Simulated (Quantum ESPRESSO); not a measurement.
# TiS2 (P-3m1): the S K absorption edge

Aim: the near-edge shape at the S K edge of TiS2 (P-3m1), and what the core hole does to it.

Main program and level: Quantum ESPRESSO 7.5; X-ray absorption near-edge structure, plane-wave PAW LDA, one-electron final states by a Lanczos continued fraction.

The database entry behind the starting cell is an old determination (1949), so it need not match the best structure at ambient conditions.

**1. Set-up**

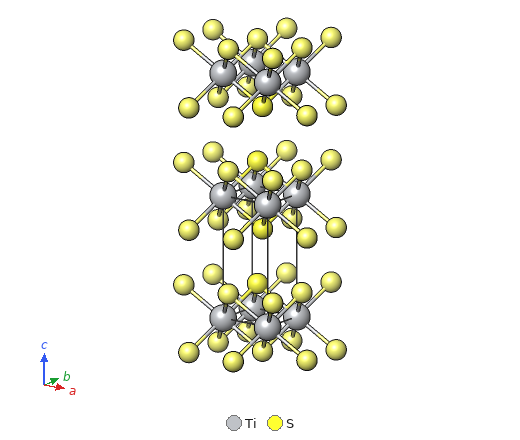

Start, viewed slightly off an axis; titanium light grey, sulfur yellow. 1×1×2 cells are drawn. Some periodic images of atoms are drawn too.

**2. Ground state of the crystal**

The ground state comes first: it tells whether the system has a gap, which decides how the excited electron is treated.

scf.in

```
&control
   calculation='scf', prefix='x', pseudo_dir='../pp', outdir='tmp', tprnfor=.true.
/
&system
   ibrav=0, nat=3, ntyp=3, nbnd=16
   ecutwfc=52, ecutrho=560
   occupations='smearing', smearing='mv', degauss=0.015
/
&electrons
   conv_thr=3.0e-08, electron_maxstep=120
   mixing_beta=0.5
/
ATOMIC_SPECIES
Ti 1.0 Ti.lda-spn-kjpaw.UPF
S3 1.0 S.lda-nl-kjpaw.UPF
S 1.0 S.lda-nl-kjpaw.UPF
CELL_PARAMETERS angstrom
  3.41200000 0.00000000 0.00000000
  -1.70600000 2.95487868 0.00000000
  0.00000000 0.00000000 5.69500000
ATOMIC_POSITIONS crystal
Ti   0.00000000 0.00000000 0.00000000
S3   0.66666667 0.33333333 0.75000000
S    0.33333333 0.66666667 0.25000000
K_POINTS automatic
9 9 5 0 0 0
```

Ti.lda-spn-kjpaw.ld1.in

```
&input
   title='Ti', zed=22., rel=1, iswitch=3, dft='PZ',
   config='[Ar] 4s2 4p0 3d2'
/
&inputp
   file_pseudopw='Ti.lda-spn-kjpaw.UPF', author='',
   lpaw=.true.,
   pseudotype=3,
   lloc=-1,
   rcloc=1.6,
   which_augfun='PSQ',
   rmatch_augfun_nc=.true.,
   nlcc=.true.,
   new_core_ps=.true.,
   rcore=0.8,
   tm=.true.,
   lgipaw_reconstruction=.true., use_paw_as_gipaw=.true.
/
6
3S  1  0  2.00  0.00  0.85  1.30  0.0
4S  2  0  2.00  0.00  0.85  1.30  0.0
3P  2  1  6.00  0.00  0.80  1.60  0.0
4P  3  1  0.00  4.00  0.80  1.60  0.0
3D  3  2  2.00  0.00  0.80  1.50  0.0
3D  3  2  0.00  0.05  0.80  1.50  0.0
```

S.lda-nl-kjpaw.ld1.in

```
&input
   title='S', zed=16., rel=1, iswitch=3, dft='PZ',
   config='[Ne] 3s2 3p4 3d-1'
/
&inputp
   file_pseudopw='S.lda-nl-kjpaw.UPF', author='',
   lpaw=.true.,
   pseudotype=3,
   lloc=2,
   which_augfun='PSQ',
   rmatch_augfun_nc=.true.,
   nlcc=.true.,
   new_core_ps=.true.,
   rcore=1.5,
   tm=.true.,
   lgipaw_reconstruction=.true., use_paw_as_gipaw=.true.
/
5
3S  1  0  2.00  0.00  1.50  1.70  0.0
3S  1  0  0.00  6.00  1.50  1.70  0.0
3P  2  1  4.00  0.00  1.50  1.70  0.0
3P  2  1  0.00  3.00  1.50  1.70  0.0
3D  3  2  0.00  1.50  1.60  1.60  0.0
```

On the command line:

```console
> OMP_NUM_THREADS=1 mpirun --oversubscribe --bind-to none -np 4 pw.x -nk 4 -in scf.in > scf.out
```

The program printed:

```text
     [... banner and references ...]
using ibrav=0 with symmetry is DISCOURAGED, use correct ibrav instead

     G-vector sticks info
     --------------------

     Using Slab Decomposition

     bravais-lattice index     =            0
     lattice parameter (alat)  =       6.4477  a.u.
     unit-cell volume          =     387.4708 (a.u.)^3
     number of atoms/cell      =            3
     number of atomic types    =            3
     number of electrons       =        24.00
     number of Kohn-Sham states=           16
     kinetic-energy cutoff     =      52.0000  Ry
     charge density cutoff     =     560.0000  Ry
     scf convergence threshold =      3.0E-08
     mixing beta               =       0.5000
     number of iterations used =            8  plain     mixing
     Exchange-correlation= SLA  PZ   NOGX NOGC
                           (   1   1   0   0   0   0   0)

     celldm(1)=   6.447746  celldm(2)=   0.000000  celldm(3)=   0.000000
     celldm(4)=   0.000000  celldm(5)=   0.000000  celldm(6)=   0.000000

     crystal axes: (cart. coord. in units of alat)
               a(1) = (   1.000000   0.000000   0.000000 )
               a(2) = (  -0.500000   0.866025   0.000000 )
               a(3) = (   0.000000   0.000000   1.669109 )

     reciprocal axes: (cart. coord. in units 2 pi/alat)
               b(1) = (  1.000000  0.577350 -0.000000 )
               b(2) = (  0.000000  1.154701  0.000000 )
               b(3) = (  0.000000 -0.000000  0.599122 )

     PseudoPot. #1 for Ti:     Pseudo is Projector augmented-wave + core cor, Zval = 12.0

     ../pp/S.lda-nl-kjpaw.UPF
     Pseudo is Projector augmented-wave + core cor, Zval =  6.0
     Shape of augmentation charge: PSQ
     Using radial grid of 1151 points,  4 beta functions with:
                l(1) =   0
                l(2) =   0
                l(3) =   1
                l(4) =   1
     Q(r) pseudized with 0 coefficients

     ../pp/S.lda-nl-kjpaw.UPF
     Pseudo is Projector augmented-wave + core cor, Zval =  6.0
     Shape of augmentation charge: PSQ
     Using radial grid of 1151 points,  4 beta functions with:
                l(1) =   0
                l(2) =   0
                l(3) =   1
                l(4) =   1
     Q(r) pseudized with 0 coefficients

     atomic species   valence    mass     pseudopotential
     Ti               12.00     1.00000     Ti( 1.00)
     S3                6.00     1.00000     S ( 1.00)
     S                 6.00     1.00000     S ( 1.00)

      6 Sym. Ops. (no inversion) found

   Cartesian axes

     site n.     atom                  positions (alat units)
         1        Ti     tau(   1) = (   0.0000000   0.0000000   0.0000000  )
         2        S3     tau(   2) = (   0.5000000   0.2886751   1.2518318  )
         3        S      tau(   3) = (  -0.0000000   0.5773503   0.4172773  )

     number of k points=    50  Marzari-Vanderbilt smearing, width (Ry)=  0.0150
                       cart. coord. in units 2pi/alat
        k(    1) = (   0.0000000   0.0000000   0.0000000), wk =   0.0049383
        k(    2) = (   0.0000000   0.0000000   0.1198244), wk =   0.0098765
        k(    3) = (   0.0000000   0.0000000   0.2396488), wk =   0.0098765
        k(    4) = (   0.0000000   0.1283001   0.0000000), wk =   0.0296296
        k(    5) = (   0.0000000   0.1283001   0.1198244), wk =   0.0296296
[...]
k(   48) = (  -0.1111111  -0.4490502   0.2396488), wk =   0.0592593
        k(   49) = (  -0.2222222  -0.5132002   0.1198244), wk =   0.0592593
        k(   50) = (  -0.2222222  -0.5132002   0.2396488), wk =   0.0592593

     Dense  grid:    86823 G-vectors     FFT dimensions: (  50,  50,  81)

     Smooth grid:    19699 G-vectors     FFT dimensions: (  30,  30,  50)

     Initial potential from superposition of free atoms

     starting charge      23.9987, renormalised to      24.0000
[...]
iteration #  7     ecut=    52.00 Ry     beta= 0.50
     Davidson diagonalization with overlap
     ethr =  2.15E-07,  avg # of iterations =  2.3

     total energy              =    -307.91059833 Ry
     estimated scf accuracy    <       0.00000144 Ry

     iteration #  8     ecut=    52.00 Ry     beta= 0.50
     Davidson diagonalization with overlap
     ethr =  6.02E-09,  avg # of iterations =  4.6

     total energy              =    -307.91059919 Ry
     estimated scf accuracy    <       0.00000025 Ry

     iteration #  9     ecut=    52.00 Ry     beta= 0.50
     Davidson diagonalization with overlap
     ethr =  1.04E-09,  avg # of iterations =  2.1

     total energy              =    -307.91059919 Ry
     estimated scf accuracy    <       0.00000015 Ry

     iteration # 10     ecut=    52.00 Ry     beta= 0.50
     Davidson diagonalization with overlap
     ethr =  6.11E-10,  avg # of iterations =  1.5

     End of self-consistent calculation

          k = 0.0000 0.0000 0.0000 (  2467 PWs)   bands (ev):

   -49.4437 -25.9888 -25.9461 -25.9461  -6.1371  -4.4227   2.1827   4.8154
     4.8154   7.5733   7.6757   7.6757   8.0170   8.0170   8.4083  11.0281

          k = 0.0000 0.0000 0.1198 (  2479 PWs)   bands (ev):

   -49.4437 -25.9889 -25.9461 -25.9461  -6.0378  -4.6036   2.5649   4.8308
     4.8308   6.7025   7.6107   7.6107   8.0111   8.0111   8.7751  11.1346

          k = 0.0000 0.0000 0.2396 (  2472 PWs)   bands (ev):

   -49.4437 -25.9888 -25.9462 -25.9462  -5.8078  -4.9565   3.4667   4.8566
[...]
k = 0.0000 0.1283 0.0000 (  2463 PWs)   bands (ev):

[...]
k = 0.0000 0.1283 0.1198 (  2477 PWs)   bands (ev):

[...]
k = 0.3333 0.5774 0.0000 (  2430 PWs)   bands (ev):

[...]
k = 0.3333 0.5774 0.1198 (  2436 PWs)   bands (ev):

[...]
k = 0.3333 0.5774 0.2396 (  2427 PWs)   bands (ev):

[...]
k = 0.0000-0.1283 0.1198 (  2477 PWs)   bands (ev):

[...]
k = 0.0000-0.1283 0.2396 (  2458 PWs)   bands (ev):

[...]
k = 0.0000-0.2566 0.1198 (  2463 PWs)   bands (ev):

[...]
k = 0.0000-0.2566 0.2396 (  2457 PWs)   bands (ev):

[...]
k = 0.0000-0.3849 0.1198 (  2459 PWs)   bands (ev):

[...]
k = 0.0000-0.3849 0.2396 (  2451 PWs)   bands (ev):

[...]
k = 0.0000-0.5132 0.1198 (  2448 PWs)   bands (ev):

[...]
k = 0.0000-0.5132 0.2396 (  2445 PWs)   bands (ev):

[...]
k =-0.1111-0.3208 0.1198 (  2461 PWs)   bands (ev):

[...]
k =-0.1111-0.3208 0.2396 (  2453 PWs)   bands (ev):

[...]
k =-0.1111-0.4491 0.1198 (  2456 PWs)   bands (ev):

[...]
k =-0.1111-0.4491 0.2396 (  2456 PWs)   bands (ev):

[...]
k =-0.2222-0.5132 0.1198 (  2441 PWs)   bands (ev):

[...]
4.2174   4.7619   5.1018   5.4004   8.5982   9.0359   9.2763  10.5513

          k =-0.2222-0.5132 0.2396 (  2447 PWs)   bands (ev):

   -49.4301 -26.0589 -26.0089 -25.9602  -4.3377  -4.2481   2.8207   3.1891
     4.3532   4.6478   5.3445   5.5874   8.4632   8.9561   9.2149  10.7180

     the Fermi energy is     7.5642 ev

!    total energy              =    -307.91059921 Ry
     total all-electron energy =     -3296.294362 Ry
     estimated scf accuracy    <          8.1E-10 Ry
     smearing contrib. (-TS)   =      -0.00038105 Ry
     internal energy E=F+TS    =    -307.91021816 Ry

     The total energy is F=E-TS. E is the sum of the following terms:
     one-electron contribution =     -75.04611844 Ry
     hartree contribution      =      46.84037954 Ry
     xc contribution           =     -28.43201713 Ry
     ewald contribution        =    -102.09707464 Ry
     one-center paw contrib.   =    -149.17538748 Ry

     convergence has been achieved in  10 iterations

     Forces acting on atoms (cartesian axes, Ry/au):

     atom    1 type  1   force =     0.00000000    0.00000000   -0.00000521
     atom    2 type  2   force =     0.00000000    0.00000000    0.01482005
     atom    3 type  3   force =     0.00000000   -0.00000000   -0.01481484

     Total force =     0.020955     Total SCF correction =     0.000048

     XML data file, charge density, pseudopotentials, collected wavefunctions

=------------------------------------------------------------------------------=
   JOB DONE.
=------------------------------------------------------------------------------=
```

The job ended after 7 s (4 MPI ranks of Intel Xeon 6975P-C (Granite Rapids), shared host; peak memory 0.17 GiB; 27 s of CPU time).

Absorbing atoms carry a label of their own (element plus a letter or digit), as the spectrum program needs them as separate species.

The mesh shows no gap, so the system is treated as a metal and the core electron is put at the Fermi level (neutral cell).

**3. Spectrum without a core hole, S atom 2**

This cheap baseline ignores the attraction of the hole: it shows the absorber's empty states as they are in the ground state.

The absorber has 3 Ti at 2.43 Å (pyramidal, site symmetry 3m).

xspectra.in

```
&input_xspectra
   calculation='xanes_dipole', edge='K'
   prefix='x', outdir='tmp', xiabs=2, xe0=7.5642
   xonly_plot=.false., x_save_file='xanes.sav'
   xniter=3000, xcheck_conv=20, xerror=0.005
   xcoordcrys=.false., xepsilon(1)=1, xepsilon(2)=0, xepsilon(3)=0
/
&plot
   xnepoint=413, xemin=-10, xemax=45, terminator=.true., cut_occ_states=.true.
   xgamma=0.4
/
&pseudos
   filecore='../S.wfc'
/
&cut_occ
   cut_desmooth=0.1, cut_stepl=0.05, cut_stepu=0.05, cut_ierror=1e-5
/
10 10 5 0 0 0
```

On the command line:

```console
> OMP_NUM_THREADS=1 mpirun --oversubscribe --bind-to none -np 4 xspectra.x -nk 4 -in xspectra.in > xspectra.out
```

The program printed:

```text
     [... banner and references ...]
Reading input_file

     calculation: xanes_dipole

     xepsilon  [cartesian coordinates]:   1.000000   0.000000   0.000000

     xonly_plot: FALSE
        => complete calculation: Lanczos + spectrum plot

     filecore (core-wavefunction file): ../S.wfc

     main plot parameters:
        cut_occ_states: TRUE
        gamma_mode:  constant
        -> using xgamma [eV]:  0.40
        xemin [eV]: -10.00
        xemax [eV]:  45.00
        xnepoint:  413
        xe0 [eV]:   7.564200 (energy zero read in input file)

[...]
Results of STEP 1 successfully written in x_save_file
     x_save_file name:
     ->  xanes.sav
     x_save_file version:  2

     ... End STEP 1 ...

     ... Begin STEP 2 ...

     The spectrum is calculated using the following parameters:
        xe0 [eV]:    7.5642
        the occupied states are elimintate from the spectrum
        xemin [eV]: -10.00
        xemax [eV]:  45.00
        xnepoint:  413
        constant broadening parameter [eV]:    0.400
        Core level energy [eV]:  -2472.
         (from electron binding energy of neutral atoms in X-ray data booklet)

     Cross-section successfully written in xanes.dat

     ... End STEP 2 ...

                                END JOB XSpectra
```

Wall time 63 s (4 MPI ranks); peak memory 0.14 GiB.

The S K spectrum, S atom 2, no core hole (energy from the energy zero of the input (xe0, at the border of filled and empty states); intensity scaled to a mean of 1 over the first 20 eV; the points at xe0, where the cut of filled states can leave a spike, are interpolated; polarised curves are means over the symmetry-equivalent atoms):

| E (eV) | isotropic | ε ⊥ c | ε ∥ c |
| --- | --- | --- | --- |
| -2.0 | 0.07 | 0.07 | 0.07 |
| -0.5 | 0.21 | 0.20 | 0.24 |
| 1.0 | 1.11 | 1.16 | 1.00 |
| 2.5 | 0.90 | 0.99 | 0.72 |
| 4.0 | 1.30 | 1.15 | 1.60 |
| 5.5 | 0.25 | 0.23 | 0.28 |
| 7.0 | 0.57 | 0.52 | 0.66 |
| 8.5 | 1.05 | 1.05 | 1.06 |
| 10.0 | 1.35 | 1.33 | 1.39 |
| 11.5 | 1.60 | 1.59 | 1.64 |
| 13.0 | 1.15 | 1.19 | 1.07 |
| 14.5 | 0.88 | 0.93 | 0.77 |
| 16.0 | 0.77 | 0.74 | 0.83 |
| 17.5 | 1.00 | 1.01 | 0.98 |
| 19.0 | 0.90 | 0.82 | 1.07 |
| 20.5 | 1.15 | 1.12 | 1.19 |
| 22.0 | 1.20 | 1.26 | 1.08 |
| 23.5 | 1.09 | 1.12 | 1.04 |
| 25.0 | 0.83 | 0.78 | 0.94 |
| 26.5 | 0.73 | 0.76 | 0.67 |
| 28.0 | 0.85 | 0.87 | 0.81 |
| 29.5 | 0.70 | 0.72 | 0.65 |
| 31.0 | 0.72 | 0.72 | 0.71 |

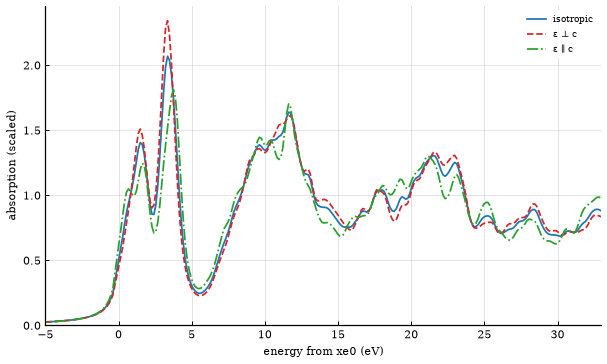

The S K edge, S atom 2, no core hole: main maxima at 1.5, 3.3 and 11.6 eV.

Main maxima below 24 eV (height): 1.5 eV (1.40), 3.3 eV (2.07), 9.6 eV (1.39), 11.6 eV (1.64), 21.5 eV (1.30) and 23.0 eV (1.25). A K edge sees empty p states; the first features are S p mixed into the empty d states of the Ti neighbours, and the broad ones above probably into the cations' higher empty bands.

**4. Another broadening**

The final state's lifetime shortens with energy, so measured features broaden above the edge; the saved Lanczos coefficients are redrawn with a width that grows.

xspectra_plot.in

```
&input_xspectra
   calculation='xanes_dipole', edge='K'
   prefix='x', outdir='tmp', xiabs=2, xe0=7.5642
   xonly_plot=.true., x_save_file='xanes.sav'
   xniter=3000, xcheck_conv=20, xerror=0.005
   xcoordcrys=.false., xepsilon(1)=1, xepsilon(2)=0, xepsilon(3)=0
/
&plot
   xnepoint=413, xemin=-10, xemax=45, terminator=.true., cut_occ_states=.true.
   gamma_mode='variable', gamma_energy(1)=4, gamma_energy(2)=25, gamma_value(1)=0.3, gamma_value(2)=2.5
/
&pseudos
   filecore='../S.wfc'
/
&cut_occ
   cut_desmooth=0.1, cut_stepl=0.05, cut_stepu=0.05, cut_ierror=1e-5
/
10 10 5 0 0 0
```

On the command line:

```console
> OMP_NUM_THREADS=1 xspectra.x -in xspectra_plot.in > xspectra_plot.out
```

The program printed:

```text
     [... banner and references ...]
Reading input_file
     -------------------------------------------------------------------------

     calculation: xanes_dipole

     xonly_plot: TRUE
        => only the spectrum plot

     main plot parameters:
        cut_occ_states: TRUE
        gamma_mode:  variable
        -> first, constant up to point ( 4.00, 0.30) [eV]
        -> then, linear up to point (25.00, 2.50) [eV]
        -> finally, constant up to xemax
        xemin [eV]: -10.00
        xemax [eV]:  45.00
        xnepoint:  413
[...]
xemin [eV]: -10.00
        xemax [eV]:  45.00
        xnepoint:  413
        energy-dependent broadening parameter:
         -> first, constant up to point ( 4.00, 0.30) [eV]
         -> then, linear up to point (25.00, 2.50) [eV]
         -> finally, constant up to xemax
        Core level energy [eV]:  -2472.
         (from electron binding energy of neutral atoms in X-ray data booklet)

     Cross-section successfully written in xanes.dat

     -------------------------------------------------------------------------
                                END JOB XSpectra
     -------------------------------------------------------------------------
[key lines of the parts left out:]
Fermi level [eV]:   7.9261
```

It took 9.9 s on 1 MPI rank; peak memory 0.06 GiB.

With a Lorentzian half width 0.3 eV up to 4 eV, rising linearly to 2.5 eV at 25 eV, the maxima are 1.5 eV (1.55), 3.3 eV (2.35), 11.2 eV (1.34) and 21.2 eV (1.04).

**5. Reference energy of the supercell**

The photon energy needs a difference of total energies, so the cell and mesh of the coming hole run are first run without a hole.

scf.in

```
&control
   calculation='scf', prefix='x', pseudo_dir='../pp', outdir='tmp', tprnfor=.true.
/
&system
   ibrav=0, nat=9, ntyp=2, nbnd=44
   ecutwfc=52, ecutrho=560
   occupations='smearing', smearing='mv', degauss=0.015
/
&electrons
   conv_thr=9.0e-08, electron_maxstep=120
   mixing_beta=0.5
/
ATOMIC_SPECIES
Ti 1.0 Ti.lda-spn-kjpaw.UPF
S 1.0 S.lda-nl-kjpaw.UPF
CELL_PARAMETERS angstrom
  0.00000000 -5.90975736 0.00000000
  5.11800000 -2.95487868 0.00000000
  -1.70600000 2.95487868 5.69500000
ATOMIC_POSITIONS crystal
Ti   0.00000000 0.00000000 0.00000000
Ti   0.33333333 0.33333333 0.00000000
Ti   0.66666667 0.66666667 0.00000000
S    0.91666667 0.58333333 0.75000000
S    0.25000000 0.91666667 0.75000000
S    0.58333333 0.25000000 0.75000000
S    0.75000000 0.08333333 0.25000000
S    0.08333333 0.41666667 0.25000000
S    0.41666667 0.75000000 0.25000000
K_POINTS automatic
5 5 5 0 0 0
```

On the command line:

```console
> OMP_NUM_THREADS=1 mpirun --oversubscribe --bind-to none -np 4 pw.x -nk 4 -in scf.in > scf.out
```

The program printed:

```text
     [... banner and references ...]
[banner, memory and clock lines left out]
Found identity + (  0.3333  0.3333  0.0000) symmetry
     This is a supercell, fractional translations are disabled
     using ibrav=0 with symmetry is DISCOURAGED, use correct ibrav instead

     G-vector sticks info

     bravais-lattice index     =            0
     lattice parameter (alat)  =      11.1678  a.u.
     unit-cell volume          =    1162.4125 (a.u.)^3
[...]
atom    1 type  1   force =     0.00000000    0.00000000    0.00000000
     atom    2 type  1   force =     0.00000000    0.00000000    0.00000018
     atom    3 type  1   force =     0.00000000    0.00000000   -0.00000018
[...]
atom    8 type  2   force =    -0.00001616    0.00001008   -0.01468970
     atom    9 type  2   force =     0.00001681    0.00000895   -0.01468970

     Total force =     0.035982     Total SCF correction =     0.000308

     XML data file, charge density, pseudopotentials, collected wavefunctions
[key lines of the parts left out:]
!    total energy              =    -923.73201496 Ry
the Fermi energy is     7.5674 ev
convergence has been achieved in  11 iterations
```

Run time: 33 s. Hardware: 4 MPI ranks; peak memory 0.4 GiB; 2.2 min of CPU time.

Reference energy: -134545.112 eV with the cores included.

(Continued in part 2 of 4.)

[Banner, clock and machine lines of the logs are left out without a mark of their own.]

[Logs are printed without paths, hosts, clocks, repeated set-up lines and the standing remarks that a program may print on its own settings, such as how far it seeks lower states.]

[Hosts, paths, dates, database ids (printed as entryN), source tags and the programs' standing remarks are cut or masked in the printed files.]

[Lists of maxima count a maximum above −3 eV only where it reaches 4 % of the highest in the window and stands out from its surroundings by 2 % of it (1.5 % where it reaches 55 %); shoulders and weaker maxima are passed over, and of the rest the first, up to two pre-edge ones and the few strongest are named.]
